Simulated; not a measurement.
# Cr2CuSe4: which magnetic order is lowest, part 2 of 2

A self-consistent run ends on one state, which hangs on the start. Several orders of Cr2CuSe4 are therefore started and their energies compared.

Plane-wave spin-polarised DFT; first run at PBEsol with U = 3.5 eV on Cr d and U = 6 eV on Cu d; each input names its own settings.

So far, largest site moment (μB): step 2 (order 1, typed as ferro ++++++) 3.07.

**3. Run 2 (antiferro ++−−+−)**

Level of this step: PBEsol with U = 3.5 eV on Cr d and U = 6 eV on Cu d; plane-wave spin-polarised DFT, collinear, default PAW files, self-consistent single point.

Opposed moments come next; the k mesh has the same density, so that energies compare.

The shells start from the occupation matrices of the lowest run so far, in the hope that the orders share one orbital state.

input.yaml reads:

```yaml
crystal:
  lattice:
    - [0.0, 5.1685, 5.1685]
    - [5.1685, 0.0, 5.1685]
    - [5.1685, 5.1685, 0.0]
  atoms:
    - { symbol: Cr, position: [0.125, 0.125, 0.125], spin: 3.0 }
    - { symbol: Cr, position: [0.625, 0.125, 0.125], spin: 3.0 }
    - { symbol: Cr, position: [0.125, 0.125, 0.625], spin: -3.0 }
    - { symbol: Cr, position: [0.125, 0.625, 0.125], spin: -3.0 }
    - { symbol: Cu, position: [0.75, 0.75, 0.75], spin: 1.0 }
    - { symbol: Cu, position: [0.5, 0.5, 0.5], spin: -1.0 }
    - { symbol: Se, position: [0.88239, 0.88239, 0.88239] }
    - { symbol: Se, position: [0.89717, 0.36761, 0.36761] }
    - { symbol: Se, position: [0.88239, 0.88239, 0.35283] }
    - { symbol: Se, position: [0.36761, 0.89717, 0.36761] }
    - { symbol: Se, position: [0.35283, 0.88239, 0.88239] }
    - { symbol: Se, position: [0.36761, 0.36761, 0.36761] }
    - { symbol: Se, position: [0.88239, 0.35283, 0.88239] }
    - { symbol: Se, position: [0.36761, 0.36761, 0.89717] }
magnetization:
  spin_polarized: true
kpoints:
  mp_grid: { grid: [4, 4, 4] }
hamiltonian:
  xc: pbesol
  hubbard:
    occupation_matrices:
      a0_more:
        matrix:
          - [0.5875, -0.0039, -0.0039, 0.0, -0.0078]
          - [-0.0039, 0.9797, 0.0012, -0.0068, -0.0012]
          - [-0.0039, 0.0012, 0.9797, 0.0068, -0.0012]
          - [0.0, -0.0068, 0.0068, 0.5875, 0.0]
          - [-0.0078, -0.0012, -0.0012, 0.0, 0.9797]
      a0_less:
        matrix:
          - [0.2528, -0.0004, -0.0004, 0.0, -0.0007]
          - [-0.0004, 0.0575, 0.0003, -0.0006, -0.0003]
          - [-0.0004, 0.0003, 0.0575, 0.0006, -0.0003]
          - [0.0, -0.0006, 0.0006, 0.2528, 0.0]
          - [-0.0007, -0.0003, -0.0003, 0.0, 0.0575]
      a1_more:
        matrix:
          - [0.5875, 0.0039, -0.0039, 0.0, 0.0078]
          - [0.0039, 0.9797, -0.0012, 0.0068, -0.0012]
          - [-0.0039, -0.0012, 0.9797, 0.0068, 0.0012]
          - [0.0, 0.0068, 0.0068, 0.5875, 0.0]
          - [0.0078, -0.0012, 0.0012, 0.0, 0.9797]
      a1_less:
        matrix:
          - [0.2528, 0.0004, -0.0004, 0.0, 0.0007]
          - [0.0004, 0.0575, -0.0003, 0.0006, -0.0003]
          - [-0.0004, -0.0003, 0.0575, 0.0006, 0.0003]
          - [0.0, 0.0006, 0.0006, 0.2528, 0.0]
          - [0.0007, -0.0003, 0.0003, 0.0, 0.0575]
      a2_more:
        matrix:
          - [0.5875, 0.0039, 0.0039, 0.0, -0.0078]
          - [0.0039, 0.9797, 0.0012, 0.0068, 0.0012]
          - [0.0039, 0.0012, 0.9797, -0.0068, 0.0012]
          - [0.0, 0.0068, -0.0068, 0.5875, 0.0]
          - [-0.0078, 0.0012, 0.0012, 0.0, 0.9797]
      a2_less:
        matrix:
          - [0.2528, 0.0004, 0.0004, 0.0, -0.0007]
          - [0.0004, 0.0575, 0.0003, 0.0006, 0.0003]
          - [0.0004, 0.0003, 0.0575, -0.0006, 0.0003]
          - [0.0, 0.0006, -0.0006, 0.2528, 0.0]
          - [-0.0007, 0.0003, 0.0003, 0.0, 0.0575]
      a3_more:
        matrix:
          - [0.5875, -0.0039, 0.0039, 0.0, 0.0078]
          - [-0.0039, 0.9797, -0.0012, -0.0068, 0.0012]
          - [0.0039, -0.0012, 0.9797, -0.0068, -0.0012]
          - [0.0, -0.0068, -0.0068, 0.5875, 0.0]
          - [0.0078, 0.0012, -0.0012, 0.0, 0.9797]
      a3_less:
        matrix:
          - [0.2528, -0.0004, 0.0004, 0.0, 0.0007]
          - [-0.0004, 0.0575, -0.0003, -0.0006, 0.0003]
          - [0.0004, -0.0003, 0.0575, -0.0006, -0.0003]
          - [0.0, -0.0006, -0.0006, 0.2528, 0.0]
          - [0.0007, 0.0003, -0.0003, 0.0, 0.0575]
      a4_more:
        matrix:
          - [0.9944, 0.0, 0.0, 0.0, 0.0]
          - [0.0, 0.9858, 0.0, 0.0, 0.0]
          - [0.0, 0.0, 0.9858, 0.0, 0.0]
          - [0.0, 0.0, 0.0, 0.9944, 0.0]
          - [0.0, 0.0, 0.0, 0.0, 0.9858]
      a4_less:
        matrix:
          - [0.9877, 0.0, 0.0, 0.0, 0.0]
          - [0.0, 0.9737, 0.0, 0.0, 0.0]
          - [0.0, 0.0, 0.9737, 0.0, 0.0]
          - [0.0, 0.0, 0.0, 0.9877, 0.0]
          - [0.0, 0.0, 0.0, 0.0, 0.9737]
      a5_more:
        matrix:
          - [0.9944, 0.0, 0.0, 0.0, 0.0]
          - [0.0, 0.9858, 0.0, 0.0, 0.0]
          - [0.0, 0.0, 0.9858, 0.0, 0.0]
          - [0.0, 0.0, 0.0, 0.9944, 0.0]
          - [0.0, 0.0, 0.0, 0.0, 0.9858]
      a5_less:
        matrix:
          - [0.9877, 0.0, 0.0, 0.0, 0.0]
          - [0.0, 0.9737, 0.0, 0.0, 0.0]
          - [0.0, 0.0, 0.9737, 0.0, 0.0]
          - [0.0, 0.0, 0.0, 0.9877, 0.0]
          - [0.0, 0.0, 0.0, 0.0, 0.9737]
    sites:
      - { site: 0, l: d, u_eff: 3.5, starting_ns: [{ spin: up, occupation_matrix: a0_more }, { spin: down, occupation_matrix: a0_less }] }
      - { site: 1, l: d, u_eff: 3.5, starting_ns: [{ spin: up, occupation_matrix: a1_more }, { spin: down, occupation_matrix: a1_less }] }
      - { site: 2, l: d, u_eff: 3.5, starting_ns: [{ spin: up, occupation_matrix: a2_less }, { spin: down, occupation_matrix: a2_more }] }
      - { site: 3, l: d, u_eff: 3.5, starting_ns: [{ spin: up, occupation_matrix: a3_less }, { spin: down, occupation_matrix: a3_more }] }
      - { site: 4, l: d, u_eff: 6.0, starting_ns: [{ spin: up, occupation_matrix: a4_more }, { spin: down, occupation_matrix: a4_less }] }
      - { site: 5, l: d, u_eff: 6.0, starting_ns: [{ spin: up, occupation_matrix: a5_less }, { spin: down, occupation_matrix: a5_more }] }
    projectors: ortho-atomic
scf:
  occupations: { method: fermi_dirac, width: 0.1 }
  lower_state_search: "off"
checkpoint:
  write: ground.run
  compress: false
  write_wavefunctions: false
  write_every: 100000
```

Launch:

```
$ dft run input.yaml --threads 4 --pin off --max-ram 15360MiB --backend cpu --events-out ev --progress --plain --runs-dir out
```

Numbers of over 12 decimals in the logs are rounded to 6 here.

What it wrote:

```text
Warning: crystal.symmetry: narrowed to the stabiliser of the occupation matrices — unitary ops 4 → 2, anti-unitary 4 → 2; lowered by the specified shells (site 0, l: d), (site 1, l: d), (site 2, l: d), (site 3, l: d); largest admitted image defect 4.4e-16, smallest excluded 8.0e-5 — at a rounding scale rather than a splitting's, so precision (not physics) most likely lowered the group: (i) a fixed point transcribed at too few decimals — re-emit the block at full precision (to 7 decimals or more, rounded to nearest) from a symmetrised source (a converged report's `n_mat` / `n_mat_spinor`) (of a frozen-density pass: [rest of the remark cut]
[...]
Crystal: 14 atoms, lattice volume = 276.136 Å³
Basis set: ecut = 420 eV, 5329 PW (Γ)
Bands: 142, of which v1, the nominal top of the filled ones, is band 111 counted from 1 (110 counted from 0)
Symmetry: 2 space group operations
k-points: 24 of 64 (time reversal used)
[...]
Starting moments: Σ|m| = 14 μB on 6 of 14 sites
[...]
SCF iter   1: F=—  HF=-69972.208642 eV  |F-HF|=—  |Δ(HF+E_count)|=         —  Δρ=1.19e-1 (↑1.19e-1 ↓1.19e-1)  dr2=1.60e2  dr2_m=1.03e0  M=0.000 μB ∫|m|=17.166 μB  β_m=1.00  ethr=3.10e-3  ⟨swp⟩=5.0  Hψ=22997  notcnv=0  defer=114
[...]
SCF iter  18: F=-69964.042970 eV  HF=-69964.042970 eV  |F-HF|=2.91e-9  |Δ(HF+E_count)|=   7.79e-9  Δρ=1.12e-6 (↑7.54e-7 ↓1.12e-6)  dr2=5.67e-9  dr2_m=1.06e-9  M=-0.000 μB ∫|m|=14.832 μB  ethr=2.74e-11  ⟨swp⟩=1.0  Hψ=18173  notcnv=0
SCF 1 converged in 18 iterations: F = -69964.042970 eV  dr2 = 5.67e-9
[...]
SCF converged after 18 iterations
an eigenvalue changed by more than its tolerance at an iteration that met the thresholds in force, so the SCF went on 1 time: the last check found none over its tolerance
Magnetization: -0.0000 μB (111.0000 up, 111.0000 down)
Absolute magnetization: 14.8463 μB (∫|ρ↑−ρ↓|, with the PAW one-centre terms)
[...]
Per-site moments (μB) at R_I (Å): [(3.004627, 1.035451), (3.004627, 1.035451), (-3.004627, 1.035451), (-3.004627, 1.035451), (2.1982749551859895e-6, 0.977765), (-2.299471114980152e-6, 0.977765), (0.045386, 0.977765), (0.045383, 0.977765), (-0.045383, 0.977765), (-0.045386, 0.977765), (0.045386, 0.977765), (0.045383, 0.977765), (-0.045383, 0.977765), (-0.045386, 0.977765)]
Free energy (F): -69964.042970 eV
[...]
Internal energy: -69963.874481 eV  (E = F + TS)
E sigma→0 (E₀):  -69963.958726 eV
Entropy (-TS):   -0.168489 eV (-12.035 meV/atom)
Fermi energy:    9.746388 eV
[...]
--- Specified on-site occupations, and those of the state reported ---
  electrons in the specified blocks: 38.8542 specified, 38.8152 found
  site 0 (l=d) ↑: largest change of an orbital's occupation 0.0399; electrons 4.1141 specified, 4.0770 found; spectral distance 0.0399
[...]
site 2 (l=d) ↓: largest change of an orbital's occupation 0.0399; electrons 4.1141 specified, 4.0770 found; spectral distance 0.0399
[...]
and 4 further, of a largest change up to 0.0076
Occupation matrices written to <dir>
```

Wall time 1.8 min (4 threads of Arm Neoverse V1, shared host); peak memory 2.1 GiB; 7.1 min of CPU time.

Site moment by atom:

| atom | site moment (μB) |
| --- | --- |
| Cr1 | 3.00 |
| Cr2 | 3.00 |
| Cr3 | -3.00 |
| Cr4 | -3.00 |
| Cu5 | 0.00 |
| Cu6 | 0.00 |
| Se7 | 0.05 |
| Se8 | 0.05 |
| Se9 | -0.05 |
| Se10 | -0.05 |
| Se11 | 0.05 |
| Se12 | 0.05 |
| Se13 | -0.05 |
| Se14 | -0.05 |

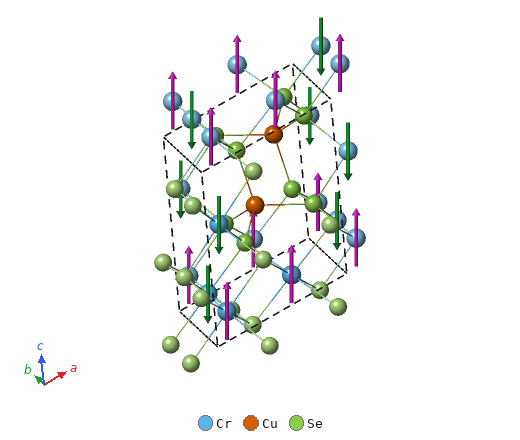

Site moment as arrows, the longest 3.00 μB. Up and down stand for the sign. Arrows give size and sign along the axis of quantisation, drawn up and down the page. The two directions have two colours. Some periodic images of atoms are drawn too.

The run ends antiferromagnetic, with moments up to 3.00 μB; some typed moments fell under 0.15 μB, 26.6 meV an atom above the first run in free energy.

**4. Order 3, typed as ferri +++−+−**

The density is converged from the given moments; the state reached depends on that start.

To compare like with like, the orbital state of the lowest run so far is carried over.

Edit input.yaml of step 3 so:

```diff
@@ -8,3 +8,3 @@
     - { symbol: Cr, position: [0.625, 0.125, 0.125], spin: 3.0 }
-    - { symbol: Cr, position: [0.125, 0.125, 0.625], spin: -3.0 }
+    - { symbol: Cr, position: [0.125, 0.125, 0.625], spin: 3.0 }
     - { symbol: Cr, position: [0.125, 0.625, 0.125], spin: -3.0 }
@@ -115,3 +115,3 @@
       - { site: 1, l: d, u_eff: 3.5, starting_ns: [{ spin: up, occupation_matrix: a1_more }, { spin: down, occupation_matrix: a1_less }] }
-      - { site: 2, l: d, u_eff: 3.5, starting_ns: [{ spin: up, occupation_matrix: a2_less }, { spin: down, occupation_matrix: a2_more }] }
+      - { site: 2, l: d, u_eff: 3.5, starting_ns: [{ spin: up, occupation_matrix: a2_more }, { spin: down, occupation_matrix: a2_less }] }
       - { site: 3, l: d, u_eff: 3.5, starting_ns: [{ spin: up, occupation_matrix: a3_less }, { spin: down, occupation_matrix: a3_more }] }
```

What it wrote:

```text
[...]
Crystal: 14 atoms, lattice volume = 276.136 Å³
Basis set: ecut = 420 eV, 5329 PW (Γ)
Bands: 142, of which v1, the nominal top of the filled ones, is band 111 counted from 1 (110 counted from 0)
Symmetry: 2 space group operations
k-points: 24 of 64 (time reversal used)
[...]
Starting moments: Σ|m| = 14 μB on 6 of 14 sites
[...]
Free energy (F): -69964.139631 eV
[...]
Internal energy: -69963.987565 eV  (E = F + TS)
E sigma→0 (E₀):  -69964.063598 eV
Entropy (-TS):   -0.152066 eV (-10.862 meV/atom)
Fermi energy:    9.760958 eV
[...]
--- Specified on-site occupations, and those of the state reported ---
  electrons in the specified blocks: 38.8542 specified, 38.8256 found
[...]
and 4 further, of a largest change up to 0.0099
Occupation matrices written to <dir>
[key lines of the parts left out:]
SCF converged after 19 iterations
Magnetization: 5.4362 μB (113.7181 up, 108.2819 down)
```

Run time: 98 s. Hardware: 4 threads; peak memory 2.1 GiB.

Site moment by atom:

| atom | site moment (μB) |
| --- | --- |
| Cr1 | 3.04 |
| Cr2 | 3.04 |
| Cr3 | 3.04 |
| Cr4 | -2.97 |
| Cu5 | -0.04 |
| Cu6 | -0.04 |
| Se7 | -0.09 |
| Se8 | -0.09 |
| Se9 | -0.09 |
| Se10 | -0.18 |
| Se11 | -0.09 |
| Se12 | -0.09 |
| Se13 | -0.18 |
| Se14 | -0.09 |

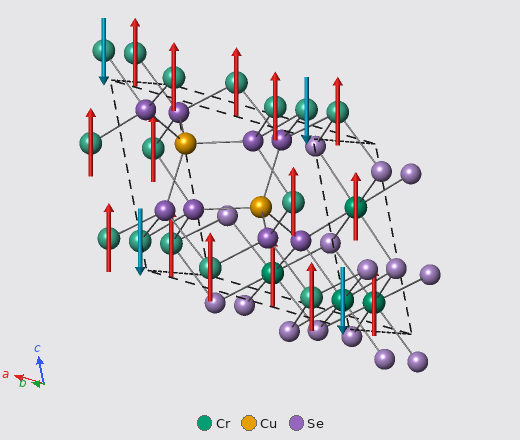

Site moment as arrows, the longest 3.04 μB. Up and down stand for the sign. Arrows give size and sign along the axis of quantisation, drawn up and down the page. The two directions have two colours. Some periodic images of atoms are drawn too.

The run ends ferrimagnetic, with moments up to 3.04 μB; some typed moments fell under 0.15 μB, 19.7 meV an atom above the first run in free energy.

**5. Order 4, typed as ferri ++−−++**

A self-consistent run from these starting moments shows which magnetic state they lead to.

The shells start from the occupation matrices of the lowest run so far, in the hope that the orders share one orbital state.

Edit input.yaml of step 4 so:

```diff
@@ -8,6 +8,6 @@
     - { symbol: Cr, position: [0.625, 0.125, 0.125], spin: 3.0 }
-    - { symbol: Cr, position: [0.125, 0.125, 0.625], spin: 3.0 }
+    - { symbol: Cr, position: [0.125, 0.125, 0.625], spin: -3.0 }
     - { symbol: Cr, position: [0.125, 0.625, 0.125], spin: -3.0 }
     - { symbol: Cu, position: [0.75, 0.75, 0.75], spin: 1.0 }
-    - { symbol: Cu, position: [0.5, 0.5, 0.5], spin: -1.0 }
+    - { symbol: Cu, position: [0.5, 0.5, 0.5], spin: 1.0 }
     - { symbol: Se, position: [0.88239, 0.88239, 0.88239] }
@@ -115,6 +115,6 @@
       - { site: 1, l: d, u_eff: 3.5, starting_ns: [{ spin: up, occupation_matrix: a1_more }, { spin: down, occupation_matrix: a1_less }] }
-      - { site: 2, l: d, u_eff: 3.5, starting_ns: [{ spin: up, occupation_matrix: a2_more }, { spin: down, occupation_matrix: a2_less }] }
+      - { site: 2, l: d, u_eff: 3.5, starting_ns: [{ spin: up, occupation_matrix: a2_less }, { spin: down, occupation_matrix: a2_more }] }
       - { site: 3, l: d, u_eff: 3.5, starting_ns: [{ spin: up, occupation_matrix: a3_less }, { spin: down, occupation_matrix: a3_more }] }
       - { site: 4, l: d, u_eff: 6.0, starting_ns: [{ spin: up, occupation_matrix: a4_more }, { spin: down, occupation_matrix: a4_less }] }
-      - { site: 5, l: d, u_eff: 6.0, starting_ns: [{ spin: up, occupation_matrix: a5_less }, { spin: down, occupation_matrix: a5_more }] }
+      - { site: 5, l: d, u_eff: 6.0, starting_ns: [{ spin: up, occupation_matrix: a5_more }, { spin: down, occupation_matrix: a5_less }] }
     projectors: ortho-atomic
```

What it wrote:

```text
[...]
Crystal: 14 atoms, lattice volume = 276.136 Å³
Basis set: ecut = 420 eV, 5329 PW (Γ)
Bands: 142, of which v1, the nominal top of the filled ones, is band 111 counted from 1 (110 counted from 0)
Symmetry: 4 space group operations
k-points: 24 of 64
[...]
Starting moments: Σ|m| = 14 μB on 6 of 14 sites
[...]
Free energy (F): -69964.042970 eV
[...]
Internal energy: -69963.874481 eV  (E = F + TS)
E sigma→0 (E₀):  -69963.958726 eV
Entropy (-TS):   -0.168489 eV (-12.035 meV/atom)
Fermi energy:    9.746387 eV
[...]
--- Specified on-site occupations, and those of the state reported ---
  electrons in the specified blocks: 38.8542 specified, 38.8152 found
[...]
and 4 further, of a largest change up to 0.0076
Occupation matrices written to <dir>
[key lines of the parts left out:]
SCF converged after 18 iterations
Magnetization: 0.0000 μB (111.0000 up, 111.0000 down)
```

Run time: 63 s. Hardware: 4 threads; peak memory 2.3 GiB.

The run ends antiferromagnetic, with moments up to 3.00 μB; some typed moments fell under 0.15 μB, 26.6 meV an atom above the first run in free energy.

**6. Start 5: ferri +++−−−**

The shells start from the occupation matrices of the lowest run so far, in the hope that the orders share one orbital state.

Edit input.yaml of step 5 so:

```diff
@@ -8,6 +8,6 @@
     - { symbol: Cr, position: [0.625, 0.125, 0.125], spin: 3.0 }
-    - { symbol: Cr, position: [0.125, 0.125, 0.625], spin: -3.0 }
+    - { symbol: Cr, position: [0.125, 0.125, 0.625], spin: 3.0 }
     - { symbol: Cr, position: [0.125, 0.625, 0.125], spin: -3.0 }
-    - { symbol: Cu, position: [0.75, 0.75, 0.75], spin: 1.0 }
-    - { symbol: Cu, position: [0.5, 0.5, 0.5], spin: 1.0 }
+    - { symbol: Cu, position: [0.75, 0.75, 0.75], spin: -1.0 }
+    - { symbol: Cu, position: [0.5, 0.5, 0.5], spin: -1.0 }
     - { symbol: Se, position: [0.88239, 0.88239, 0.88239] }
@@ -115,6 +115,6 @@
       - { site: 1, l: d, u_eff: 3.5, starting_ns: [{ spin: up, occupation_matrix: a1_more }, { spin: down, occupation_matrix: a1_less }] }
-      - { site: 2, l: d, u_eff: 3.5, starting_ns: [{ spin: up, occupation_matrix: a2_less }, { spin: down, occupation_matrix: a2_more }] }
+      - { site: 2, l: d, u_eff: 3.5, starting_ns: [{ spin: up, occupation_matrix: a2_more }, { spin: down, occupation_matrix: a2_less }] }
       - { site: 3, l: d, u_eff: 3.5, starting_ns: [{ spin: up, occupation_matrix: a3_less }, { spin: down, occupation_matrix: a3_more }] }
-      - { site: 4, l: d, u_eff: 6.0, starting_ns: [{ spin: up, occupation_matrix: a4_more }, { spin: down, occupation_matrix: a4_less }] }
-      - { site: 5, l: d, u_eff: 6.0, starting_ns: [{ spin: up, occupation_matrix: a5_more }, { spin: down, occupation_matrix: a5_less }] }
+      - { site: 4, l: d, u_eff: 6.0, starting_ns: [{ spin: up, occupation_matrix: a4_less }, { spin: down, occupation_matrix: a4_more }] }
+      - { site: 5, l: d, u_eff: 6.0, starting_ns: [{ spin: up, occupation_matrix: a5_less }, { spin: down, occupation_matrix: a5_more }] }
     projectors: ortho-atomic
```

What it wrote:

```text
[...]
Crystal: 14 atoms, lattice volume = 276.136 Å³
Basis set: ecut = 420 eV, 5329 PW (Γ)
Bands: 142, of which v1, the nominal top of the filled ones, is band 111 counted from 1 (110 counted from 0)
Symmetry: 4 space group operations
k-points: 24 of 64
[...]
Starting moments: Σ|m| = 14 μB on 6 of 14 sites
[...]
Free energy (F): -69964.139631 eV
[...]
Internal energy: -69963.987561 eV  (E = F + TS)
E sigma→0 (E₀):  -69964.063596 eV
Entropy (-TS):   -0.152070 eV (-10.862 meV/atom)
Fermi energy:    9.760951 eV
[...]
--- Specified on-site occupations, and those of the state reported ---
  electrons in the specified blocks: 38.8542 specified, 38.8255 found
[...]
and 4 further, of a largest change up to 0.0034
Occupation matrices written to <dir>
[key lines of the parts left out:]
SCF converged after 20 iterations
Magnetization: 5.4363 μB (113.7182 up, 108.2818 down)
```

Run time: 74 s. Hardware: 4 threads; peak memory 2.3 GiB.

The run ends ferrimagnetic, with moments up to 3.04 μB; some typed moments fell under 0.15 μB, 19.7 meV an atom above the first run in free energy.

**7. The states side by side**

Lowest of the starts tried; no proof of the ground state; magnetic atoms are those with over 0.25 μB in the lowest state with moments; «order kept» is no where a typed moment turned over or fell under 0.15 μB. Ranking, by row:

| typed order | final state | order kept | energy over the lowest (meV an atom) | energy (meV a magnetic atom) | largest moment (μB) | net moment (μB a cell) | atoms |
| --- | --- | --- | --- | --- | --- | --- | --- |
| ferro ++++++ | ferromagnetic | no | 0 | 0 | 3.068 | 11.06 | 14 |
| ferri +++--- | ferrimagnetic | no | 19.66 | 68.82 | 3.035 | 5.436 | 14 |
| ferri +++-+- | ferrimagnetic | no | 19.66 | 68.82 | 3.035 | 5.436 | 14 |
| antiferro ++--+- | antiferromagnetic | no | 26.57 | 92.98 | 3.005 | 0 | 14 |
| ferri ++--++ | antiferromagnetic | no | 26.57 | 92.98 | 3.005 | 0 | 14 |

**8. Results**

```json
{
 "lowest state found": "ferromagnetic (typed ferro ++++++)",
 "largest site moment in that state": "3.07 μB",
 "net moment a cell in that state": "11.1 μB",
 "next state": "ferrimagnetic, 68.8 meV a magnetic atom higher"
}
```

**Reading.** Of the runs that finished, the ferromagnetic state from the start «ferro ++++++» lies lowest, with moments up to 3.07 μB, 69 meV a magnetic atom below the next, a ferrimagnetic state.

**Limits.** Only free energies at a smearing of 0.1 eV are compared; with states at the Fermi level the differences shift at zero width. Only 3 distinct end states were reached, which is no proof of the ground state: further patterns and wavevectors are not in the ranking. The cell is a database entry; whether it is the phase that this substance takes at low temperature was not checked, so the results belong to this structure alone. This state has no gap, for one spin at least. Whether the real crystal is a metal was not checked: correlation or a distortion that this level or cell lacks can open a gap in such compounds, and a U can create order in a metal.

[Logs and program files are shortened in this print: banners, set-up blocks, solver, clock and traceback lines can be left out without a mark of their own.]

[Logs are printed without paths, hosts, clocks, repeated set-up lines and the standing remarks that a program may print on its own settings, such as how far it seeks lower states.]

[Hosts, paths, dates, database ids (printed as entryN), source tags and the programs' standing remarks are cut or masked in the printed files.]

[Where a cell is said to come from a database of computed structures, the database is the Materials Project.]
